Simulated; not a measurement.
# Magnetic state of CaNi5H from several starts

Does CaNi5H prefer parallel or opposed moments?

Main program and level: unnamed code; PBEsol; plane-wave spin-polarised DFT, collinear, default PAW files, self-consistent single point.

## (1) The structure

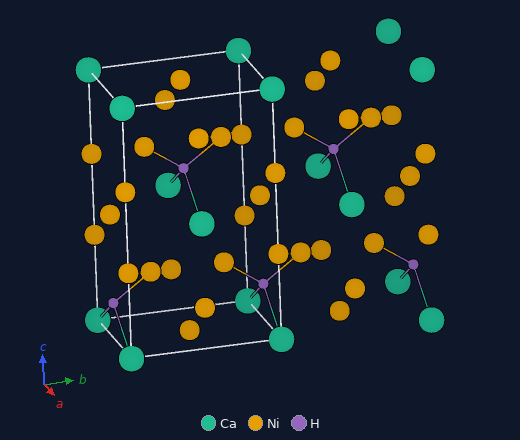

The cell as given, slightly off an axis (calcium teal, nickel orange, hydrogen purple). 1×2×1 cells are drawn. This picture shows the conventional cell, with its axes. Bonds to atoms that aren't drawn are left out. Some periodic images of atoms are drawn too.

## (2) Run 1 (ferro +++++)

The first start has every moment pointing the same way.

The input, input.yaml:

```yaml
crystal:
  lattice:
    - [3.94541, 0.0, 0.0]
    - [0.0, 2.502006, 4.259001]
    - [0.0, -2.502006, 4.259001]
  atoms:
    - { symbol: Ca, position: [0.0, 0.997755, 0.997755] }
    - { symbol: Ni, position: [0.0, 0.339016, 0.339016], spin: 1.0 }
    - { symbol: Ni, position: [0.0, 0.662413, 0.662413], spin: 1.0 }
    - { symbol: Ni, position: [0.5, 0.496455, 0.496455], spin: 1.0 }
    - { symbol: Ni, position: [0.5, 0.504361, 0.992701], spin: 1.0 }
    - { symbol: Ni, position: [0.5, 0.992701, 0.504361], spin: 1.0 }
    - { symbol: H, position: [0.5, 0.143326, 0.143326] }
magnetization:
  spin_polarized: true
kpoints:
  mp_grid: { grid: [8, 8, 8] }
hamiltonian:
  xc: pbesol
scf:
  occupations: { method: fermi_dirac, width: 0.15 }
checkpoint:
  write: ground.run
  compress: false
  write_wavefunctions: false
  write_every: 100000
```

The run is started by

```bash
$ dft run input.yaml --threads 4 --pin off --max-ram 8192MiB --backend cpu --events-out ev --progress --plain --runs-dir out
```

Numbers of over 12 decimals in the logs are rounded to 6 here.

What it wrote:

```text
band count auto-derived: 65 (N_el = 101.0; filled up to band 51; 64 by the electrons, moments and atoms)
Engine: dft, aarch64-unknown-linux-gnu
Pseudopotentials: kind: paw
Pseudopotential: Ca, paw, valence charge 10, recommended cutoff 420 eV (normal), Ca.paw
Pseudopotential: Ni, paw, valence charge 18, recommended cutoff 420 eV (normal), Ni.paw
Pseudopotential: H, paw, valence charge 1, recommended cutoff 420 eV (normal), H.paw
Functional definition: PBEsol
  exchange = pbesol_x
  correlation = pbesol_c
Crystal: 7 atoms, lattice volume = 84.085 Å³
Basis set: ecut = 420 eV, 1667 PW (Γ)
Bands: 65, of which v1, the nominal top of the filled ones, is band 51 counted from 1 (50 counted from 0)
Symmetry: 4 space group operations
Space group: Amm2 (ITA 38), of the structure as read, at distance tolerance 4.4e-5 Å
Magnetic group: BNS 38.187 (UNI 285), of the structure as read, at distance tolerance 4.4e-5 Å
k-points: 105 of 512 (time reversal used)
Non-local potential: Ca, projectors of the file, l = 0: 3, l = 1: 2, l = 2: 2
Non-local potential: Ni, projectors of the file, l = 0: 3, l = 1: 2, l = 2: 3, l = 3: 1
Non-local potential: H, projectors of the file, l = 0: 2, l = 1: 1
PAW form: soft (Blöchl's): semilocal exchange-correlation on the pseudo side does not see the compensation charge
PAW frozen core: Ca, regenerated for the run's functional, and the local potential with it (the file was generated under x = pbe(κ = 0.804, μ = 0.219515), c = pbe(β = 0.066725))
PAW frozen core: Ni, regenerated for the run's functional, and the local potential with it (the file was generated under x = pbe(κ = 0.804, μ = 0.219515), c = pbe(β = 0.066725))
PAW one-centre angular grid: Ca, 110 points (default); XC on 64 Gauss nodes
PAW one-centre angular grid: Ni, 590 points (default); XC on 64 Gauss nodes
PAW one-centre angular grid: H, 110 points (default); XC on 64 Gauss nodes
Initial density: superposition of atomic densities (chi_scale 0.1, normalization cell, long waves kept (reshape's long-wave potential 0.04 eV rms))
Starting moments: Σ|m| = 5 μB on 5 of 7 sites
Initial wavefunctions: pseudopotential atomic-orbital guess
Functional: x = pbesol(κ = 0.804, μ = 0.123457), c = pbesol(β = 0.046)
SCF iter   1: F=—  HF=-30836.532546 eV  |F-HF|=—  |Δ(HF+E_count)|=         —  Δρ=1.15e-1 (↑1.15e-1 ↓6.51e-2)  dr2=1.97e1  dr2_m=7.16e-1  M=3.155 μB ∫|m|=3.577 μB  β_m=0.30  ethr=3.10e-3  ⟨swp⟩=7.7  Hψ=59025  notcnv=0  defer=171
Mixer restart at iter 1: flushing history
preconditioner: auto → Kerker (q_TF=auto, 2.813 Å⁻¹)  [metal: Δε(μ)=0.003 eV  Ē_g=8.633 eV  σ=0.150 eV  W_gap=0.00  n_scr=26 (ndim 8)  ℏωp=31.1 eV  f_vac=0.000  D(μ)=9.46/eV (n_scr^D=136)]
spin=Collinear: Kerker preconditioning applied to the charge; magnetization (m = ρ↑ − ρ↓) channel mixes plain (no charge-response kernel on spin).
SCF iter   2: F=—  HF=-30830.208246 eV  |F-HF|=—  |Δ(HF+E_count)|=    6.32e0  Δρ=4.35e-2 (↑2.96e-2 ↓4.35e-2)  dr2=6.96e-1  dr2_m=8.05e-1  M=2.674 μB ∫|m|=3.072 μB  β_m=0.30  ethr=3.10e-3  ⟨swp⟩=3.0  Hψ=29362  notcnv=0  defer=354
SCF iter   3: F=—  HF=-30831.654261 eV  |F-HF|=—  |Δ(HF+E_count)|=    1.45e0  Δρ=4.04e-2 (↑2.45e-2 ↓4.04e-2)  dr2=3.99e-1  dr2_m=6.94e-1  M=2.381 μB ∫|m|=2.771 μB  β_m=0.41  ethr=6.89e-4  ⟨swp⟩=2.0  Hψ=22728  notcnv=0  defer=512
SCF iter   4: F=—  HF=-30834.178696 eV  |F-HF|=—  |Δ(HF+E_count)|=    2.52e0  Δρ=4.16e-2 (↑9.58e-3 ↓4.16e-2)  dr2=8.88e-1  dr2_m=3.98e-1  M=1.772 μB ∫|m|=2.110 μB  β_m=0.46  ethr=3.95e-4  ⟨swp⟩=2.0  Hψ=22354  notcnv=0  defer=512
SCF iter   5: F=—  HF=-30835.158980 eV  |F-HF|=—  |Δ(HF+E_count)|=   9.80e-1  Δρ=3.08e-2 (↑2.11e-2 ↓3.08e-2)  dr2=1.03e0  dr2_m=1.86e-1  M=1.238 μB ∫|m|=1.493 μB  β_m=0.53  ethr=3.95e-4  ⟨swp⟩=2.2  Hψ=27042  notcnv=0  defer=591
SCF iter   6: F=—  HF=-30834.976333 eV  |F-HF|=—  |Δ(HF+E_count)|=   1.83e-1  Δρ=1.49e-2 (↑1.49e-2 ↓7.46e-3)  dr2=1.62e-1  dr2_m=2.24e-2  M=0.654 μB ∫|m|=0.823 μB  β_m=0.77  ethr=3.95e-4  ⟨swp⟩=2.1  Hψ=27142  notcnv=0  defer=656
SCF iter   7: F=—  HF=-30835.113617 eV  |F-HF|=—  |Δ(HF+E_count)|=   1.37e-1  Δρ=1.03e-2 (↑1.03e-2 ↓6.40e-3)  dr2=1.31e-1  dr2_m=5.87e-3  M=0.532 μB ∫|m|=0.660 μB  β_m=0.88  ethr=1.60e-4  ⟨swp⟩=2.3  Hψ=20998  notcnv=0  defer=662
SCF iter   8: F=—  HF=-30835.134434 eV  |F-HF|=—  |Δ(HF+E_count)|=   2.08e-2  Δρ=3.95e-3 (↑3.95e-3 ↓3.70e-3)  dr2=3.60e-2  dr2_m=5.72e-4  M=0.356 μB ∫|m|=0.435 μB  β_m=0.77  ethr=1.30e-4  ⟨swp⟩=2.3  Hψ=19961  notcnv=0  defer=666
SCF iter   9: F=—  HF=-30835.132929 eV  |F-HF|=—  |Δ(HF+E_count)|=   1.50e-3  Δρ=2.55e-3 (↑2.55e-3 ↓2.05e-3)  dr2=1.45e-2  dr2_m=4.56e-4  M=0.333 μB ∫|m|=0.408 μB  β_m=0.80  ethr=3.56e-5  ⟨swp⟩=2.0  Hψ=17343  notcnv=0  defer=666
[...]
SCF iter  14: F=—  HF=-30835.137298 eV  |F-HF|=—  |Δ(HF+E_count)|=   1.00e-5  Δρ=2.06e-4 (↑2.06e-4 ↓1.56e-4)  dr2=7.76e-5  dr2_m=3.12e-6  M=0.031 μB ∫|m|=0.036 μB  β_m=0.68  ethr=1.61e-7  ⟨swp⟩=2.0  Hψ=20082  notcnv=0  defer=660
SCF iter  15: F=—  HF=-30835.137302 eV  |F-HF|=—  |Δ(HF+E_count)|=   3.46e-6  Δρ=1.50e-4 (↑1.25e-4 ↓1.50e-4)  dr2=5.19e-5  dr2_m=6.35e-7  M=0.016 μB ∫|m|=0.019 μB  β_m=0.69  ethr=7.69e-8  ⟨swp⟩=2.2  Hψ=18617  notcnv=0  defer=660
SCF iter  16: F=—  HF=-30835.137298 eV  |F-HF|=—  |Δ(HF+E_count)|=   3.84e-6  Δρ=1.47e-4 (↑1.47e-4 ↓1.10e-4)  dr2=3.77e-5  dr2_m=3.24e-7  M=0.012 μB ∫|m|=0.015 μB  β_m=0.71  ethr=5.14e-8  ⟨swp⟩=2.0  Hψ=18601  notcnv=0  defer=660
SCF iter  17: F=—  HF=-30835.137306 eV  |F-HF|=—  |Δ(HF+E_count)|=   7.98e-6  Δρ=3.45e-5 (↑2.99e-5 ↓3.45e-5)  dr2=4.01e-6  dr2_m=3.18e-8  M=0.000 μB ∫|m|=0.000 μB  β_m=0.79  ethr=3.73e-8  ⟨swp⟩=2.2  Hψ=17979  notcnv=0  defer=660
SCF iter  18: F=—  HF=-30835.137305 eV  |F-HF|=—  |Δ(HF+E_count)|=   5.97e-7  Δρ=3.17e-5 (↑3.17e-5 ↓2.89e-5)  dr2=2.35e-6  dr2_m=1.34e-8  M=-0.002 μB ∫|m|=0.003 μB  β_m=0.86  ethr=3.97e-9  ⟨swp⟩=2.2  Hψ=18420  notcnv=0  defer=660
SCF iter  19: F=—  HF=-30835.137305 eV  |F-HF|=—  |Δ(HF+E_count)|=   3.26e-7  Δρ=3.90e-5 (↑3.90e-5 ↓3.80e-5)  dr2=3.37e-6  dr2_m=2.81e-9  M=-0.001 μB ∫|m|=0.001 μB  β_m=0.64  ethr=2.33e-9  ⟨swp⟩=2.0  Hψ=21595  notcnv=0  defer=660
SCF iter  20: F=—  HF=-30835.137305 eV  |F-HF|=—  |Δ(HF+E_count)|=   4.14e-7  Δρ=7.07e-6 (↑7.07e-6 ↓4.48e-6)  dr2=8.31e-8  dr2_m=2.70e-9  M=0.001 μB ∫|m|=0.002 μB  β_m=0.82  ethr=2.33e-9  ⟨swp⟩=2.0  Hψ=19940  notcnv=0  defer=660
SCF iter  21: F=—  HF=-30835.137305 eV  |F-HF|=—  |Δ(HF+E_count)|=   9.73e-8  Δρ=6.78e-6 (↑6.78e-6 ↓5.72e-6)  dr2=8.91e-8  dr2_m=5.38e-10  M=0.000 μB ∫|m|=0.001 μB  β_m=0.82  ethr=8.23e-11  ⟨swp⟩=1.9  Hψ=18841  notcnv=0  defer=660
SCF iter  22: F=—  HF=-30835.137305 eV  |F-HF|=—  |Δ(HF+E_count)|=   1.91e-9  Δρ=5.54e-6 (↑5.10e-6 ↓5.54e-6)  dr2=6.25e-8  dr2_m=8.69e-11  M=-0.000 μB ∫|m|=0.000 μB  β_m=0.62  ethr=8.23e-11  ⟨swp⟩=2.0  Hψ=21376  notcnv=0  defer=660
SCF iter  23: F=-30835.137305 eV  HF=-30835.137305 eV  |F-HF|=4.99e-8  |Δ(HF+E_count)|=  9.93e-10  Δρ=4.44e-6 (↑4.42e-6 ↓4.44e-6)  dr2=5.51e-8  dr2_m=1.72e-11  M=-0.000 μB ∫|m|=0.000 μB  ethr=6.19e-11  ⟨swp⟩=1.1  Hψ=31731  notcnv=0
SCF 1 converged in 23 iterations: F = -30835.137305 eV  dr2 = 5.51e-8
  greatest PAW one-centre occupation: 1.001 electrons in one spin orbital (limit 2), on the Ni atom at site 1 (counted from 0), in its partial waves of l = 1
WARN: the starting moments were not kept: the SCF closed with an absolute magnetisation of 1.2e-4 μB, where they sum to 5 μB in size (5 sites). That is at most 0.1 of that sum. Measured as dr2_m measures the in/out step, that magnetisation stands 7.9e-9 eV from none, at or under the dr2_threshold of 1.0e-7 eV: it is no larger than a step whose dr2_m would equal this threshold. The system may hold no moment; this SCF  [...]
SCF converged after 23 iterations
Magnetization: -0.0001 μB (50.4999 up, 50.5001 down)
Absolute magnetization: 0.0001 μB (∫|ρ↑−ρ↓|, with the PAW one-centre terms)
Spin contamination: 0.0000 ħ² per cell (⟨S²⟩ above its minimum at these occupations)
Per-site moments (μB) at R_I (Å): [(8.226896218526061e-7, 0.961143), (-2.785397550982022e-5, 0.983968), (-2.4355662720993524e-5, 1.001102), (-2.8955038455127557e-5, 0.983968), (-1.4170898190673618e-5, 0.644598), (-1.4170898190163765e-5, 0.644598), (-1.665889478898021e-8, 0.644598)]
Free energy (F): -30835.137305 eV
Harris-Foulkes:  -30835.137305 eV  (|F-HF|=4.99e-8)
Internal energy: -30834.502688 eV  (E = F + TS)
E sigma→0 (E₀):  -30834.819997 eV
Entropy (-TS):   -0.634617 eV (-90.660 meV/atom)
Fermi energy:    13.963509 eV
--- Per-component energies (eV) ---
  E_band       = -1826.555958
  E_kinetic    = 1709.908814
  E_local      = -21667.481282  (includes V_loc(G=0)·N_el)
  E_nonlocal   = 3252.558670
  E_hartree    = 9148.610651
  E_xc         = -566.828985
  E_vxc        = -728.209058  (∫ρ·V_xc dr)
  E_paw        = -8815.905997  (= ΣΔE_a)
  E_vpaw       = -2690.523781  (= ΣTr[D̂ρ^β])
  E_aug_tail   = 0.001307  (compensation charges beyond the density's cutoff)
  E_ewald      = -13896.471106
  E_core_change = 1.105239  (= ΣΔE_core)
  E_smearing   = -0.634617  (= −TS)
  E_closure    = -0.000000  (closes the sum)
  Σ components = -30835.137305   (vs F -30835.137305, Δ=0.00e0)
```

Wall time 81 s (4 threads of Arm Neoverse V1, shared host); peak memory 0.98 GiB.

The site moment vanishes on all atoms.

The run ends non-magnetic by the rule used here (no moment over 0.15 μB; the largest is 0.000).

## (3) Run 2 (ferri +−−++)

Now an order with opposed moments, at the same cutoff and smearing.

input.yaml, the sections that differ from step 2:

```yaml
crystal:
  lattice:
    - [3.94541, 0.0, 0.0]
    - [0.0, 2.502006, 4.259001]
    - [0.0, -2.502006, 4.259001]
  atoms:
    - { symbol: Ca, position: [0.0, 0.997755, 0.997755] }
    - { symbol: Ni, position: [0.0, 0.339016, 0.339016], spin: 1.0 }
    - { symbol: Ni, position: [0.0, 0.662413, 0.662413], spin: -1.0 }
    - { symbol: Ni, position: [0.5, 0.496455, 0.496455], spin: -1.0 }
    - { symbol: Ni, position: [0.5, 0.504361, 0.992701], spin: 1.0 }
    - { symbol: Ni, position: [0.5, 0.992701, 0.504361], spin: 1.0 }
    - { symbol: H, position: [0.5, 0.143326, 0.143326] }
# magnetization, kpoints, hamiltonian, scf, checkpoint: as in step 2
```

What it wrote:

```text
[...]
Crystal: 7 atoms, lattice volume = 84.085 Å³
Basis set: ecut = 420 eV, 1667 PW (Γ)
Bands: 65, of which v1, the nominal top of the filled ones, is band 51 counted from 1 (50 counted from 0)
Symmetry: 4 space group operations
[...]
k-points: 105 of 512 (time reversal used)
[...]
Starting moments: Σ|m| = 5 μB on 5 of 7 sites
[...]
SCF iter   1: F=—  HF=-30836.728392 eV  |F-HF|=—  |Δ(HF+E_count)|=         —  Δρ=1.27e-1 (↑1.27e-1 ↓1.03e-1)  dr2=1.96e1  dr2_m=4.27e0  M=0.382 μB ∫|m|=1.711 μB  β_m=0.30  ethr=3.10e-3  ⟨swp⟩=6.9  Hψ=57358  notcnv=0  defer=266
[...]
SCF iter  24: F=-30835.137305 eV  HF=-30835.137305 eV  |F-HF|=4.50e-9  |Δ(HF+E_count)|=   6.61e-9  Δρ=1.25e-6 (↑1.23e-6 ↓1.25e-6)  dr2=4.85e-9  dr2_m=6.57e-12  M=-0.000 μB ∫|m|=0.000 μB  ethr=1.33e-11  ⟨swp⟩=1.0  Hψ=36536  notcnv=0
SCF 1 converged in 24 iterations: F = -30835.137305 eV  dr2 = 4.85e-9
[...]
SCF converged after 24 iterations
Magnetization: -0.0000 μB (50.5000 up, 50.5000 down)
Absolute magnetization: 0.0000 μB (∫|ρ↑−ρ↓|, with the PAW one-centre terms)
[...]
Per-site moments (μB) at R_I (Å): [(2.637178576961614e-7, 0.961143), (-6.050931800867282e-6, 0.983968), (-1.0978828864280079e-5, 1.001102), (-8.035990489554701e-6, 0.983968), (-4.9499641579161825e-6, 0.644598), (-4.949964158175116e-6, 0.644598), (3.338676663924785e-8, 0.644598)]
Free energy (F): -30835.137305 eV
[...]
Internal energy: -30834.502685 eV  (E = F + TS)
E sigma→0 (E₀):  -30834.819995 eV
Entropy (-TS):   -0.634620 eV (-90.660 meV/atom)
Fermi energy:    13.963567 eV
[...]
--- Band table (eV; the first three rows and the last of 210) ---
  k-point 0 ↑: bands = [... 47 lower, 13.9334, 14.0945, 14.1476, 14.2896, 15.3530, 15.4688, 15.8748, 15.9797, ... 10 higher]
  k-point 1 ↑: bands = [... 47 lower, 13.7000, 13.8764, 14.1341, 14.2288, 14.9309, 15.6884, 15.7316, 16.2297, ... 10 higher]
  k-point 2 ↑: bands = [... 47 lower, 13.4709, 13.4978, 13.7911, 14.1316, 14.8055, 15.2893, 16.2168, 16.7476, ... 10 higher]
  k-point 104 ↓: bands = [... 47 lower, 13.5179, 13.5413, 13.8037, 13.8484, 14.0347, 14.4372, 14.5691, 16.2640, ... 10 higher]
```

Run time: 3.9 min. Hardware: 4 threads; peak memory 1.3 GiB.

The site moment vanishes on all atoms.

The run ends non-magnetic by the rule used here (no moment over 0.15 μB; the largest is 0.000).

## (4) Results

```yaml
lowest_state_found: non-magnetic
starts_that_kept_a_moment: 0 of 2
```

**Reading.** None of the 2 starts keeps a moment, so these runs find no magnetism at this level; orders in larger cells may still exist. The runs' energies spread over under 0.001 meV an atom.

What this leaves open: Only free energies at a smearing of 0.15 eV are compared; with states at the Fermi level the differences shift at zero width. Only the starts of this study were tried, which is no proof of the ground state: further patterns and wavevectors are not in the ranking. The cell is a computed entry of a database, at its computed volume; whether it is the phase that this substance takes at low temperature was not checked, so the results belong to this structure alone.

[Logs and program files are shortened in this print: banners, set-up blocks, solver, clock and traceback lines can be left out without a mark of their own.]

[Logs are printed without paths, hosts, clocks, repeated set-up lines and the standing remarks that a program may print on its own settings, such as how far it seeks lower states.]

[Hosts, paths, dates, database ids (printed as entryN), source tags and the programs' standing remarks are cut or masked in the printed files.]

[Where a cell is said to come from a database of computed structures, the database is the Materials Project.]
